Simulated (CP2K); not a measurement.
# TiO2 (SMILES [O]=[Ti]=[O]): a chain of runs

We compute a geometry optimisation (PM6), then molecular dynamics (PM6) of TiO2. 

Program for the calculation: CP2K 2026.2.

3 further runs of the same task are left out: 1 that didn't finish, 2 set aside as unsound or not needed.

**Measured values to compare with.**

From NIST-JANAF tables, for the gas at 298.15 K: heat of formation -73 kcal/mol.

The results are compared with them further down.

## Step 1: The molecule

TiO2: 3 atoms, total charge 0, spin state singlet. SMILES: `[O]=[Ti]=[O]`. The shape comes from GFN2-xTB, which is rough for such elements, and wasn't checked as a minimum. The run starts from this shape.

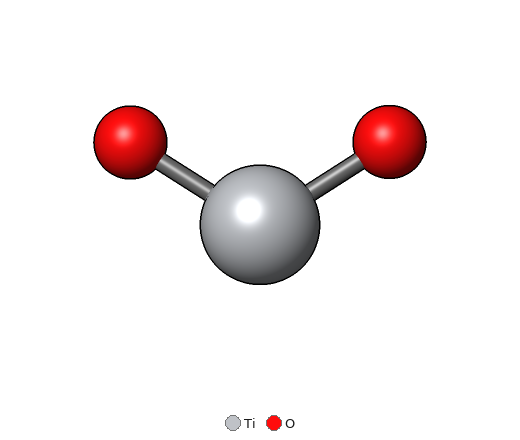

The structure, seen from a chosen angle (titanium light grey, oxygen red).

## Step 2: A structure relaxation at PM6 (run 1)

The input, qs.inp:

```
&GLOBAL
    PROJECT_NAME qs
    RUN_TYPE GEO_OPT
    PRINT_LEVEL LOW
&END GLOBAL

&MOTION
    &GEO_OPT
        OPTIMIZER BFGS
        MAX_ITER 100
        MAX_FORCE 4.5E-04
        RMS_FORCE 3.0E-04
    &END GEO_OPT
    &PRINT
        &TRAJECTORY
            &EACH
                GEO_OPT 1
            &END EACH
        &END TRAJECTORY
        &FORCES ON
            &EACH
                GEO_OPT 1
            &END EACH
        &END FORCES
        &RESTART OFF
        &END RESTART
        &RESTART_HISTORY OFF
        &END RESTART_HISTORY
    &END PRINT
&END MOTION

&FORCE_EVAL
    METHOD Quickstep
    &DFT
        &QS
            METHOD PM6
            EPS_DEFAULT 1.0E-10
            &SE
                &COULOMB
                    CUTOFF [angstrom] 50
                    RC_RANGE [angstrom] 0
                &END COULOMB
                &EXCHANGE
                    CUTOFF [angstrom] 50
                    RC_RANGE [angstrom] 0
                &END EXCHANGE
            &END SE
        &END QS
        &POISSON
            PERIODIC NONE
            POISSON_SOLVER ANALYTIC
        &END POISSON
        &SCF
            SCF_GUESS ATOMIC
            EPS_SCF 1.0E-07
            MAX_SCF 80
            ADDED_MOS 8
            &DIAGONALIZATION
                ALGORITHM STANDARD
            &END DIAGONALIZATION
            &MIXING
                METHOD DIRECT_P_MIXING
                ALPHA 0.4
            &END MIXING
            &SMEAR ON
                METHOD FERMI_DIRAC
                ELECTRONIC_TEMPERATURE [K] 300
            &END SMEAR
        &END SCF
        &PRINT
            &MOMENTS
                PERIODIC F
                REFERENCE COM
                MAX_MOMENT 1
            &END MOMENTS
            &MULLIKEN OFF
            &END MULLIKEN
            &HIRSHFELD OFF
            &END HIRSHFELD
        &END PRINT
    &END DFT
    &SUBSYS
        &CELL
            ABC 10.7 8 8.9
            PERIODIC NONE
        &END CELL
        &COORD
            Ti     0.004550    -0.005680    -0.594650
            O      1.361390    -0.020020     0.307930
            O     -1.365930     0.025690     0.286720
        &END COORD
        &TOPOLOGY
            &CENTER_COORDINATES
            &END CENTER_COORDINATES
        &END TOPOLOGY
    &END SUBSYS
&END FORCE_EVAL
```

Run with:

```sh
OMP_NUM_THREADS=1 cp2k.psmp -i qs.inp -o qs.out
```

Output:

```text
CP2K| version string:                                       CP2K version 2026.2
[...]
 GLOBAL| Method name                                                        CP2K
[...]
 GLOBAL| Run type                                                        GEO_OPT
[...]
                             - Atoms:                                          3
[...]
                             - Spherical basis functions:                     17
[...]
 Number of electrons:                                                         16
[...]
     1 P_Mix/Diag. 0.40E+00    0.0     1.93614402       -21.2239875887 -2.12E+01
[...]
  *** SCF run converged in    20 steps ***
[...]
 ENERGY| Total FORCE_EVAL ( QS ) energy [hartree]            -23.929854079336195
[...]
 OPT| Step number                                                              0
[...]
 OPT| Total energy [hartree]                                      -23.9298540793
[...]
 OPT| Step number                                                              2
[...]
 OPT| Total energy [hartree]                                      -23.9312592562
[...]
 OPT| Step number                                                              3
[...]
 OPT| Total energy [hartree]                                      -23.9312596944
[...]
 ***                    GEOMETRY OPTIMIZATION COMPLETED                      ***
[...]
    10 DIIS/Diag.  0.70E-07    0.0     0.00000008       -23.9312596944 -1.31E-13
  *** SCF run converged in    10 steps ***
  Core-core repulsion energy [eV]:                            465.17298527709931
  Core Hamiltonian energy [eV]:                             -1101.38679516721140
  Two-electron integral energy [eV]:                          -29.97776765150975
  Electronic energy [eV]:                                   -1116.37567899296619
  Electronic entropic energy:                                  -0.00000000000000
  Fermi energy:                                                -0.16197522783762
  Total energy [eV]:                                         -651.20269371586699
  Atomic reference energy [eV]:                               647.74998193006593
  Heat of formation [kcal/mol]:                               -79.62143159461745
[...]
 SE_DIPOLE| Moment [Debye]         -0.04313782       0.05402194       5.65921407
 SE_DIPOLE| Derivative [a.u.]       0.00000000       0.00000000       0.00000000
 ENERGY| Total FORCE_EVAL ( QS ) energy [hartree]            -23.931259694422582
[...]
```

Run time: 0.5 s. Hardware: 1 thread of Arm Neoverse N1, shared host; peak memory 0.14 GiB.

Step by step:

```tsv
step	energy from the first frame kept (eV)	largest force (eV/Å)
1	0.0000	0.1727
2	-0.0034	0.0242
3	-0.0035	0.0163
4	-0.0035	0.0163
```

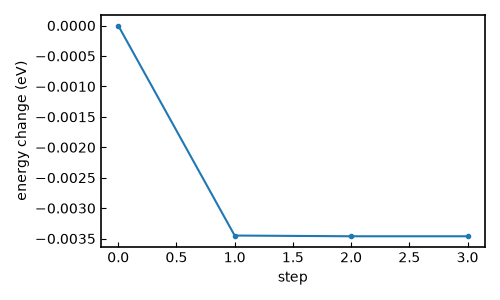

Energy along the run.

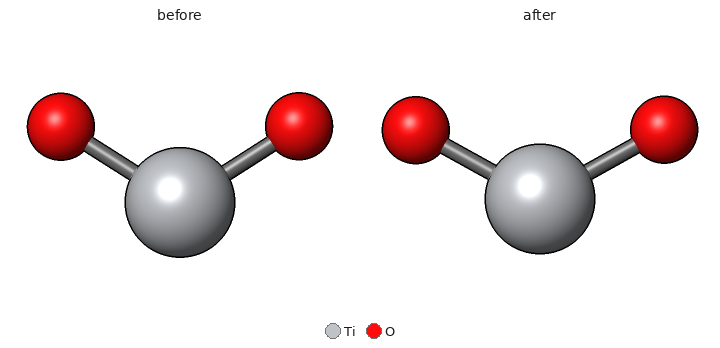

Before and after, at one scale.

After the run. Bond lengths: Ti1–O2 1.637 Å, Ti1–O3 1.637 Å. Angles: O2–Ti1–O3 120.6°.

## Step 3: Molecular dynamics at PM6 (NVE dynamics) (run 2)

The input, job.inp:

```
&GLOBAL
  PROJECT job
  RUN_TYPE MD
  PRINT_LEVEL LOW
  SEED 9090
&END GLOBAL
&FORCE_EVAL
  METHOD Quickstep
  &DFT
    &QS
      METHOD PM6
      EPS_DEFAULT 1.0E-10
      &SE
        &COULOMB
          CUTOFF [angstrom] 50
          RC_RANGE [angstrom] 0
        &END COULOMB
        &EXCHANGE
          CUTOFF [angstrom] 50
          RC_RANGE [angstrom] 0
        &END EXCHANGE
      &END SE
    &END QS
    &POISSON
      PERIODIC NONE
      POISSON_SOLVER ANALYTIC
    &END POISSON
    &SCF
      SCF_GUESS ATOMIC
      EPS_SCF 1.0E-07
      MAX_SCF 80
      ADDED_MOS 8
      &DIAGONALIZATION
        ALGORITHM STANDARD
      &END DIAGONALIZATION
      &MIXING
        METHOD DIRECT_P_MIXING
        ALPHA 0.4
      &END MIXING
      &SMEAR ON
        METHOD FERMI_DIRAC
        ELECTRONIC_TEMPERATURE [K] 300
      &END SMEAR
    &END SCF
    # extra output
    &PRINT
      &MOMENTS
        PERIODIC F
        REFERENCE COM
        MAX_MOMENT 1
      &END MOMENTS
      &MULLIKEN OFF
      &END MULLIKEN
      &HIRSHFELD OFF
      &END HIRSHFELD
    &END PRINT
  &END DFT
  &SUBSYS
    # box in angstrom
    &CELL
      ABC 10.8 8 8.8
      PERIODIC NONE
    &END CELL
    &COORD
      Ti     5.356393     3.992002     4.052834
      O      6.772332     3.975907     4.874683
      O      3.928095     4.023576     4.852564
    &END COORD
    &TOPOLOGY
      &CENTER_COORDINATES
      &END CENTER_COORDINATES
    &END TOPOLOGY
  &END SUBSYS
&END FORCE_EVAL
# ionic moves
&MOTION
  &MD
    ENSEMBLE NVE
    STEPS 80
    TIMESTEP 1
    TEMPERATURE 300
  &END MD
  &PRINT
    &TRAJECTORY
      &EACH
        MD 1
      &END EACH
    &END TRAJECTORY
    &FORCES ON
      &EACH
        MD 1
      &END EACH
    &END FORCES
    &RESTART OFF
    &END RESTART
    &RESTART_HISTORY OFF
    &END RESTART_HISTORY
  &END PRINT
&END MOTION
```

Run with:

```sh
OMP_NUM_THREADS=1 cp2k.psmp -i job.inp > job.out 2>&1
```

Output:

```text
CP2K| version string:                                       CP2K version 2026.2
[...]
 GLOBAL| Method name                                                        CP2K
[...]
 GLOBAL| Run type                                                             MD
[...]
                             - Atoms:                                          3
[...]
                             - Spherical basis functions:                     17
[...]
 Number of electrons:                                                         16
[...]
     1 P_Mix/Diag. 0.40E+00    0.0     1.93862764       -21.2384293879 -2.12E+01
[...]
  *** SCF run converged in    20 steps ***
[...]
 ENERGY| Total FORCE_EVAL ( QS ) energy [hartree]            -23.931259694172368
[...]
 MD| Step number                                                               1
[...]
    13 DIIS/Diag.  0.17E-07    0.0     0.00000003       -23.9306838897 -1.42E-14
  *** SCF run converged in    13 steps ***
  Core-core repulsion energy [eV]:                            469.74320472340190
  Core Hamiltonian energy [eV]:                             -1100.45818230467285
  Two-electron integral energy [eV]:                          -40.94409538112996
  Electronic energy [eV]:                                   -1120.93022999523782
  Electronic entropic energy:                                  -0.00000000000000
  Fermi energy:                                                -0.15922717873406
  Total energy [eV]:                                         -651.18702527183586
  Atomic reference energy [eV]:                               647.74998193006593
  Heat of formation [kcal/mol]:                               -79.26010866295702
[...]
 SE_DIPOLE| Moment [Debye]          0.59462842      -0.90556199       5.68926880
 SE_DIPOLE| Derivative [a.u.]       0.00015610      -0.00006082       0.00003580
 ENERGY| Total FORCE_EVAL ( QS ) energy [hartree]            -23.930683889674324
[...]
 MD| Temperature [K]                             178.932840           196.832461
[...]
```

Run time: 2.7 s. Hardware: 1 thread of Arm Neoverse N1, shared host; peak memory 0.14 GiB.

Steps, from the record of the run:

```tsv
step	potential energy change (eV)	largest force (eV/Å)	temperature (K)
0	0.0000	0.0163	300
4	0.0047	0.5397	264
8	0.0133	0.8725	197
12	0.0169	0.8740	169
16	0.0143	0.5836	190
20	0.0129	0.2599	200
24	0.0184	0.6578	158
28	0.0258	1.0260	101
32	0.0260	1.0422	99
36	0.0186	0.7263	157
40	0.0123	0.4311	205
44	0.0125	0.6642	204
48	0.0142	0.8754	191
52	0.0109	0.7868	216
56	0.0044	0.4879	266
60	0.0020	0.2996	285
64	0.0068	0.6738	248
68	0.0137	0.9072	195
72	0.0160	0.8156	177
76	0.0144	0.5421	189
80	0.0157	0.4128	179
```

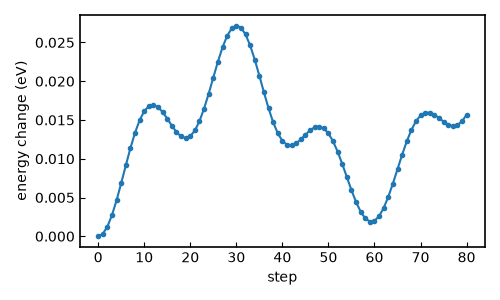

Energy along the run.

## Step 4: Outcome

```
                                      quantity           value
           run 1, PM6: total energy at the end    -23.93126 Eh
                     run 1, PM6: dipole moment          5.66 D
                 run 1, PM6: heat of formation  -79.6 kcal/mol
run 2, PM6: potential energy of the last frame    -23.93068 Eh
```

What this shows: The optimisation (run 1, PM6) took 3 steps. At PM6: The measured heat of formation at 298 K is -73.0 kcal/mol (NIST-JANAF tables); the method is off by -6.6 kcal/mol. The run spans only 80 fs, so it is not equilibrated: the temperature averages 216 K over its second half, against 300 K at the start, as kinetic energy flows into the vibrations of a start near a minimum.
